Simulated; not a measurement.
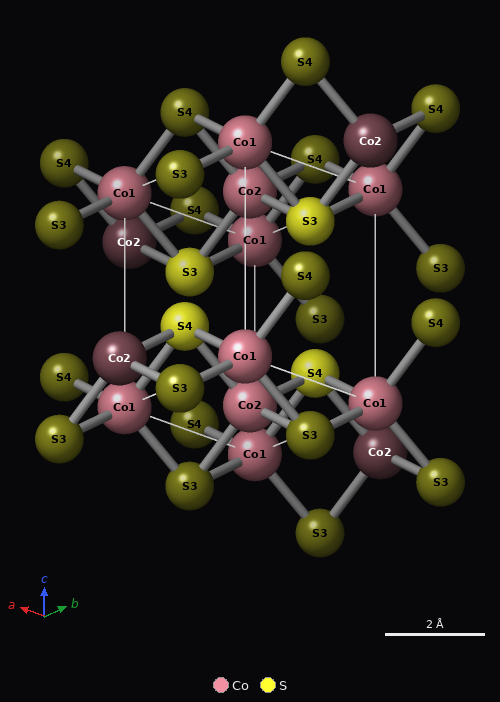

*The structure as given in the input (ball-and-stick view of the cell of the calculation, seen at an oblique angle; neighbours outside the cell are drawn fainter; atoms are numbered from 1 in the order of the input). An atom can appear more than once, as a periodic image.*

Near neighbours in the periodic cell (some may lie outside the picture): Co has 4 S at 2.17 Å; S has 4 Co at 2.17 Å.

Single-point calculation of CoS

CoS (4 atoms in the cell), computed with DFT, revPBE, dispersion d3bj, plane waves, PAW, spin-polarised.

The structure derives from a Materials Project entry. Figures and captions count atoms from 1; the log counts them from 0 in places.

**Input file**
```yaml
crystal:
  lattice:
    - [3.5874799094, 0.0, 0.0]
    - [0.0, 3.5874799094, 0.0]
    - [0.0, 0.0, 4.6951184276]
  atoms:
    - { symbol: Co, position: [0.0, 0.0, 0.0], spin: 0.54 }
    - { symbol: Co, position: [0.5, 0.5, 0.0], spin: 0.54 }
    - { symbol: S, position: [0.5, 0.0, 0.7411393754] }
    - { symbol: S, position: [0.0, 0.5, 0.2588606246] }
basis:
  ecutwfc: 420
kpoints:
  mp_grid: { grid: [12, 12, 8] }
hamiltonian:
  xc: revpbe
  dispersion: d3bj
scf:
  occupations: { method: gaussian, width: 0.1 }
  n_extra_bands: 4
output:
  forces: true
  eigenvalues: true
  stress: true
magnetization:
  spin_polarized: true
```

Run on 2 threads of INTEL XEON PLATINUM @ 2.10GHz (Emerald Rapids), 24 GiB of memory available, shared host.

Launch command:
```bash
dft run input.yaml --threads 2 --pin off --max-ram 5120MiB --backend cpu --events-out ev --progress --plain --runs-dir out
```

**What the program printed**
```
Warning: the band count 27 (scf.n_extra_bands) hosts the net moment |M| = 1.0800 μB (N_el = 46) but caps the reachable moment at 2·n_bands − N_el = 8.0000 μB, below the 29 bands that the automatic rule leaves for it — a moment growing past the seed, or the majority channel's smearing tail, pins there with fewer empty majority states than that count leaves; raise or omit scf.n_extra_bands unless the cap is intended
scf.n_extra_bands = 4 over 23 filled bands (N_el = 46.0): the run solves 27 bands
Engine: dft, x86_64-unknown-linux-gnu
Pseudopotentials: kind: paw
Pseudopotential: Co, paw, valence charge 17, recommended cutoff 420 eV (normal), Co.paw
Pseudopotential: S, paw, valence charge 6, recommended cutoff 420 eV (normal), S.paw
Functional definition: revPBE
  parameter kappa = 1.245
  parameter beta = 0.06672455060314922
  exchange = pbe_x(kappa = kappa, mu = beta*pi^2/3)
  correlation = pbe_c(beta = beta)
Crystal: 4 atoms, lattice volume = 60.426 Å³
Basis set: ecut = 420 eV, 1171 PW (Γ), exchange–correlation on 48×48×64 points (8 copies of the dense FFT grid, shifted against one another)
Bands: 27, of which v1, the nominal top of the filled ones, is band 23 counted from 1 (22 counted from 0)
Symmetry: 16 space group operations
Space group: P4/nmm (ITA 129), of the structure as read, at distance tolerance 3.9e-5 Å
Magnetic group: BNS 129.411 (UNI 1071), of the structure as read, at distance tolerance 3.9e-5 Å
k-points: 140 of 1152
Non-local potential: Co, projectors of the file, l = 0: 3, l = 1: 2, l = 2: 3, l = 3: 1
Non-local potential: S, projectors of the file, l = 0: 2, l = 1: 2, l = 2: 2
PAW form: soft (Blöchl's): semilocal exchange-correlation on the pseudo side does not see the compensation charge
PAW frozen core: Co, regenerated for the run's functional, and the local potential with it (the file was generated under x = pbe(κ = 0.804, μ = 0.2195149727645171), c = pbe(β = 0.06672455060314922))
PAW frozen core: S, regenerated for the run's functional, and the local potential with it (the file was generated under x = pbe(κ = 0.804, μ = 0.2195149727645171), c = pbe(β = 0.06672455060314922))
PAW one-centre angular grid: Co, 590 points (default); XC on 64 Gauss nodes
PAW one-centre angular grid: S, 110 points (default); XC on 64 Gauss nodes
Initial density: superposition of atomic densities (chi_scale 0.1, normalization cell)
Starting moments: Σ|m| = 1.08 μB on 2 of 4 sites
Initial wavefunctions: pseudopotential atomic-orbital guess
Functional: x = revpbe(κ = 1.245, μ = 0.2195149727645171), c = pbe(β = 0.06672455060314922)
iter 1 solved again at ethr=2.66e-3 eV; its pass at ethr=3.10e-3 eV (dr2=1.23e0 eV) is discarded
SCF iter   1: F=—  HF=-12068.549284 eV  |F-HF|=—  |Δ(HF+E_count)|=         —  Δρ=2.66e-2 (↑2.66e-2 ↓2.32e-2)  dr2=1.24e0  dr2_m=9.52e-2  M=0.706 μB ∫|m|=0.726 μB  β_m=0.30  ethr=2.66e-3  ⟨swp⟩=1.0  Hψ=41216  notcnv=0
Mixer restart at iter 1: flushing history
preconditioner: auto → Kerker (q_TF=auto, 2.607 Å⁻¹)  [metal: Δε(μ)=0.006 eV  Ē_g=6.912 eV  σ=0.100 eV  W_gap=0.03  n_scr=18 (ndim 8)  ℏωp=26.2 eV  f_vac=0.000  D(μ)=4.63/eV (n_scr^D=48)]
spin=Collinear: Kerker preconditioning applied to the charge; magnetization (m = ρ↑ − ρ↓) channel mixes plain (no charge-response kernel on spin).
SCF iter   2: F=—  HF=-12069.626190 eV  |F-HF|=—  |Δ(HF+E_count)|=    1.08e0  Δρ=2.00e-2 (↑1.50e-2 ↓2.00e-2)  dr2=1.30e0  dr2_m=1.76e-2  M=0.847 μB ∫|m|=0.872 μB  β_m=0.48  ethr=2.66e-3  ⟨swp⟩=1.0  Hψ=7560  notcnv=0
SCF iter   3: F=—  HF=-12071.423830 eV  |F-HF|=—  |Δ(HF+E_count)|=    1.80e0  Δρ=1.55e-2 (↑1.49e-2 ↓1.55e-2)  dr2=1.23e0  dr2_m=9.30e-3  M=0.887 μB ∫|m|=0.917 μB  β_m=0.48  ethr=2.66e-3  ⟨swp⟩=2.1  Hψ=9279  notcnv=0
SCF iter   4: F=—  HF=-12072.470071 eV  |F-HF|=—  |Δ(HF+E_count)|=    1.05e0  Δρ=8.42e-3 (↑8.42e-3 ↓7.51e-3)  dr2=4.63e-1  dr2_m=2.55e-3  M=0.894 μB ∫|m|=0.933 μB  β_m=0.66  ethr=2.66e-3  ⟨swp⟩=2.2  Hψ=10917  notcnv=0  defer=26
SCF iter   5: F=—  HF=-12072.398824 eV  |F-HF|=—  |Δ(HF+E_count)|=   7.12e-2  Δρ=1.23e-2 (↑1.23e-2 ↓1.19e-2)  dr2=2.19e-1  dr2_m=3.67e-4  M=0.880 μB ∫|m|=0.937 μB  β_m=0.83  ethr=1.01e-3  ⟨swp⟩=3.2  Hψ=13392  notcnv=0  defer=26
SCF iter   6: F=—  HF=-12072.537290 eV  |F-HF|=—  |Δ(HF+E_count)|=   1.38e-1  Δρ=6.04e-3 (↑2.00e-3 ↓6.04e-3)  dr2=2.66e-2  dr2_m=3.96e-3  M=0.901 μB ∫|m|=0.963 μB  β_m=0.69  ethr=4.77e-4  ⟨swp⟩=2.3  Hψ=14195  notcnv=0  defer=28
SCF iter   7: F=—  HF=-12072.535654 eV  |F-HF|=—  |Δ(HF+E_count)|=   1.64e-3  Δρ=4.24e-3 (↑1.19e-3 ↓4.24e-3)  dr2=9.29e-3  dr2_m=2.62e-3  M=0.892 μB ∫|m|=0.954 μB  β_m=0.85  ethr=5.78e-5  ⟨swp⟩=1.0  Hψ=7592  notcnv=0  defer=27
SCF iter   8: F=—  HF=-12072.535199 eV  |F-HF|=—  |Δ(HF+E_count)|=   4.55e-4  Δρ=1.31e-3 (↑6.25e-4 ↓1.31e-3)  dr2=4.81e-4  dr2_m=4.57e-4  M=0.881 μB ∫|m|=0.939 μB  β_m=0.84  ethr=2.02e-5  ⟨swp⟩=2.0  Hψ=10707  notcnv=0  defer=27
SCF iter   9: F=—  HF=-12072.535265 eV  |F-HF|=—  |Δ(HF+E_count)|=   6.56e-5  Δρ=4.83e-4 (↑2.20e-4 ↓4.83e-4)  dr2=5.34e-5  dr2_m=6.32e-5  M=0.876 μB ∫|m|=0.933 μB  β_m=0.92  ethr=1.05e-6  ⟨swp⟩=2.1  Hψ=10925  notcnv=0  defer=27
SCF iter  10: F=—  HF=-12072.535265 eV  |F-HF|=—  |Δ(HF+E_count)|=   1.33e-7  Δρ=5.00e-5 (↑3.12e-5 ↓5.00e-5)  dr2=2.30e-6  dr2_m=5.28e-8  M=0.875 μB ∫|m|=0.930 μB  β_m=0.96  ethr=1.16e-7  ⟨swp⟩=2.1  Hψ=11043  notcnv=0  defer=27
SCF iter  11: F=—  HF=-12072.535265 eV  |F-HF|=—  |Δ(HF+E_count)|=   3.92e-8  Δρ=8.65e-6 (↑8.65e-6 ↓3.86e-6)  dr2=6.94e-8  dr2_m=4.83e-9  M=0.875 μB ∫|m|=0.930 μB  β_m=0.98  ethr=5.00e-9  ⟨swp⟩=2.5  Hψ=13586  notcnv=0  defer=27
SCF iter  12: F=—  HF=-12072.535265 eV  |F-HF|=—  |Δ(HF+E_count)|=   5.48e-8  Δρ=7.76e-6 (↑7.76e-6 ↓6.20e-6)  dr2=1.02e-7  dr2_m=4.46e-10  M=0.875 μB ∫|m|=0.930 μB  β_m=0.99  ethr=1.51e-10  ⟨swp⟩=2.0  Hψ=11609  notcnv=0  defer=27
SCF iter  13: F=-12072.535265 eV  HF=-12072.535265 eV  |F-HF|=3.37e-8  |Δ(HF+E_count)|=  5.51e-10  Δρ=5.19e-6 (↑5.19e-6 ↓4.18e-6)  dr2=4.08e-8  dr2_m=1.78e-10  M=0.875 μB ∫|m|=0.930 μB  ethr=1.51e-10  ⟨swp⟩=2.7  Hψ=22126  notcnv=0
SCF 1 converged in 13 iterations: F = -12072.535265 eV  dr2 = 4.08e-8
  greatest PAW one-centre occupation: 1.001 electrons in one spin orbital (limit 2), on the Co atom at site 1 (counted from 0), in its partial waves of l = 1
```

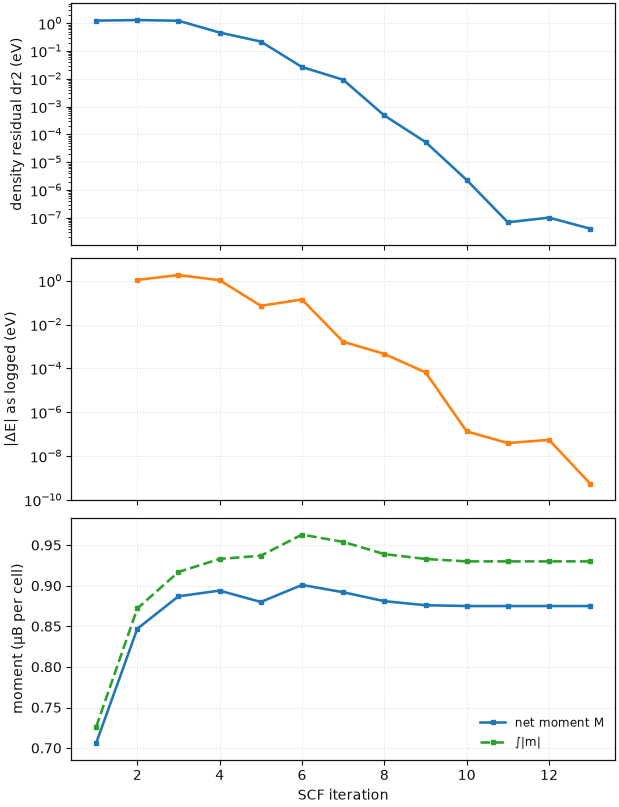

*Convergence of the self-consistent field: density residual dr2, size of the energy change and magnetic moment against the SCF iteration.*

The residual falls almost steadily, with no more than small rises. The net moment goes from 0.7 to 0.9 μB per cell.

```
SCF converged after 13 iterations
Magnetization: 0.8747 μB (23.4373 up, 22.5627 down)
Absolute magnetization: 0.9302 μB (∫|ρ↑−ρ↓|, with the PAW one-centre terms)
Spin contamination: 0.0150 ħ² per cell (⟨S²⟩ above its minimum at these occupations)
Per-site moments (μB) at R_I (Å): [(0.4090201923133845, 0.8937700146878379), (0.40902019231338466, 0.8937700146878379), (0.01766456880773253, 0.893770014687838), (0.017664568807732425, 0.8937700146878379)]
Free energy (F): -12072.535265 eV
Harris-Foulkes:  -12072.535265 eV  (|F-HF|=3.37e-8)
Internal energy: -12072.522059 eV  (E = F + TS)
E sigma→0 (E₀):  -12072.528662 eV
Entropy (-TS):   -0.013206 eV (-3.302 meV/atom)
Fermi energy:    11.404794 eV
--- Per-component energies (eV) ---
  E_band       = -708.544120
  E_kinetic    = 1127.742268
  E_local      = -9148.661446  (includes V_loc(G=0)·N_el)
  E_nonlocal   = 970.598555
  E_hartree    = 3961.408639
  E_xc         = -513.847873
  E_vxc        = -586.762703  (∫ρ·V_xc dr)
  E_paw        = -4246.957192  (= ΣΔE_a)
  E_vpaw       = -994.254603  (= ΣTr[D̂ρ^β])
  E_aug_tail   = 0.000220  (compensation charges beyond the density's cutoff)
  E_ewald      = -4219.944273
  E_disp       = -2.740020  (pairwise vdW)
  E_core_change = -0.120937  (= ΣΔE_core)
  E_smearing   = -0.013206  (= −TS)
  E_closure    = 0.000000  (closes the sum)
  Σ components = -12072.535265   (vs F -12072.535265, Δ=0.00e0)
--- Forces (eV/Å), atoms counted from 1 ---
  atom   1  Co    -0.00000000     0.00000000     0.00000000
  atom   2  Co     0.00000000     0.00000000    -0.00000000
  atom   3  S     -0.00000000     0.00000000    -0.13644533
  atom   4  S      0.00000000     0.00000000     0.13644533
  max |Σ_I F_I| component: 2.78e-17 eV/Å
--- Stress (GPa, compression-positive) ---
       -1.320660       0.000000       0.000000
        0.000000      -1.320660      -0.000000
        0.000000      -0.000000      -1.821380
  P = ⅓ Tr σ = -1.4876 GPa (-14.876 kbar)
--- Band table (eV; the first three rows and the last of 280) ---
  k-point 0 ↑: bands = ["-84.3170", "-84.2868", "-47.7440", "-47.7440", "-47.6096", "-47.6096", "-47.3561", "-47.3242", "-4.2922", "-2.3886", "4.5472", "6.1630", "6.1630", "6.2840", "6.6695", "6.6695", "7.2606", "9.5766", "10.1856", "10.1939", "10.4964", "10.4964", "10.7672", "11.8603", "13.2220", "13.2220", "15.0618"]
  k-point 1 ↑: bands = ["-84.3171", "-84.2868", "-47.7440", "-47.7440", "-47.6096", "-47.6096", "-47.3561", "-47.3242", "-4.2385", "-2.4664", "4.5713", "6.0941", "6.0941", "6.2478", "6.7510", "6.7510", "7.2615", "9.5977", "10.1851", "10.1953", "10.5214", "10.5214", "10.7672", "11.8158", "13.1250", "13.1250", "15.3502"]
  k-point 2 ↑: bands = ["-84.3170", "-84.2868", "-47.7440", "-47.7440", "-47.6096", "-47.6096", "-47.3561", "-47.3242", "-4.0862", "-2.6764", "4.6414", "5.9748", "5.9748", "6.1445", "6.9007", "6.9007", "7.2637", "9.6500", "10.1647", "10.1835", "10.5901", "10.5901", "10.7672", "11.8072", "12.8910", "12.8910", "15.9776"]
  k-point 139 ↓: bands = ["-83.7993", "-83.7993", "-47.2168", "-47.2168", "-47.0470", "-47.0470", "-46.9631", "-46.9631", "-2.4899", "-2.4899", "4.7202", "4.7202", "6.0946", "6.0946", "7.1045", "7.1045", "9.0628", "9.0628", "9.1227", "9.1227", "9.8451", "9.8451", "10.2199", "10.2199", "11.8816", "11.8816", "18.3937"]
```

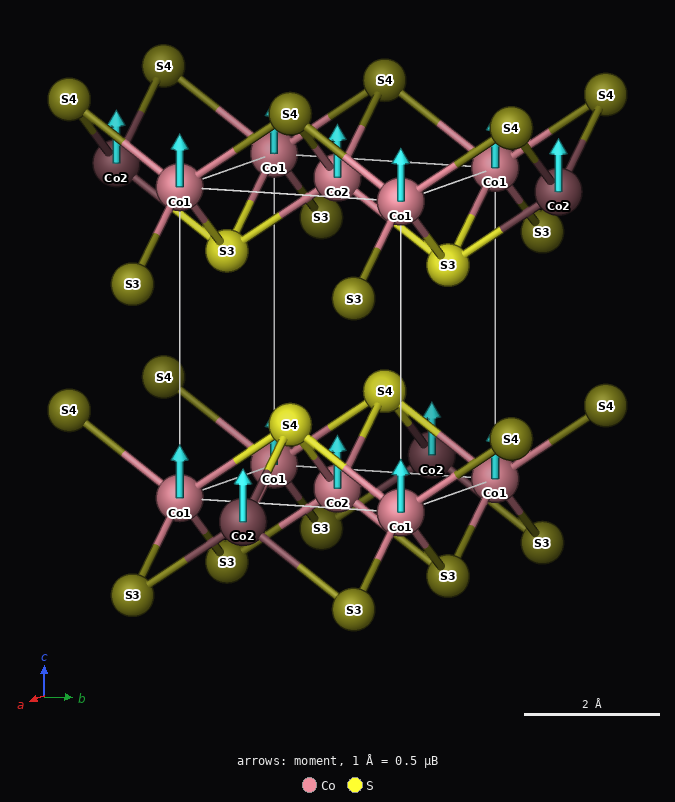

*Magnetic moments of the sites as teal arrows (ball-and-stick view of the cell of the calculation, seen slightly off an axis; neighbours outside the cell are drawn fainter; atoms are numbered from 1 in the order of the input); small moments hardly show. The run is collinear, so the axis drawn is arbitrary.*

Site moments: Co1, Co2 (0.41 μB). They are counted near the atoms and needn't add up to the moment of the cell.

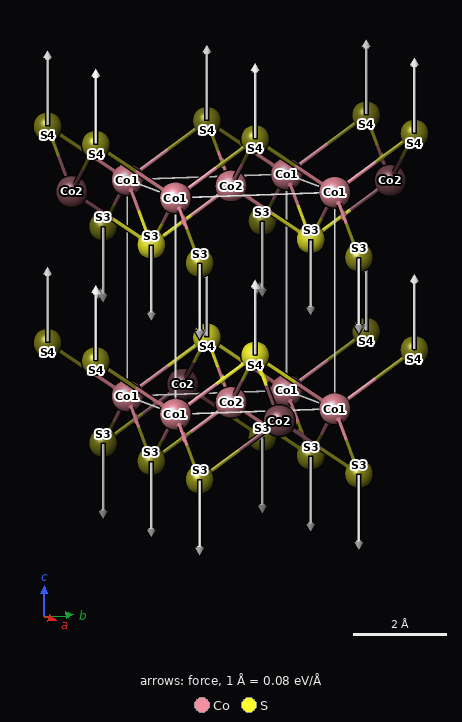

*Forces on the atoms as white arrows (ball-and-stick view of the cell of the calculation, seen slightly off an axis; neighbours outside the cell are drawn fainter; atoms are numbered from 1 in the order of the input).*

The largest act on S3, S4 (0.14 eV/Å). The geometry is not a stationary point of this energy.

**Results in brief**

```tsv
quantity	value
outcome	converged
space group (tolerance 0.01 Å)	P4/nmm (129)
electrons treated	46
free energy	−12072.5353 eV
Fermi energy	11.405 eV
gap on the k-point mesh	none (metallic)
net moment of the cell	0.87 μB
integrated absolute moment	0.93 μB
pressure	−1.49 GPa
largest force (length of the vector)	0.136 eV/Å
wall time	11 s (CPU time 22 s)
peak memory	0.66 GiB
```

**Remarks**

Settings chosen away from the usual ones: hamiltonian.xc set to revpbe (from pbe); scf.n_extra_bands set to 4.
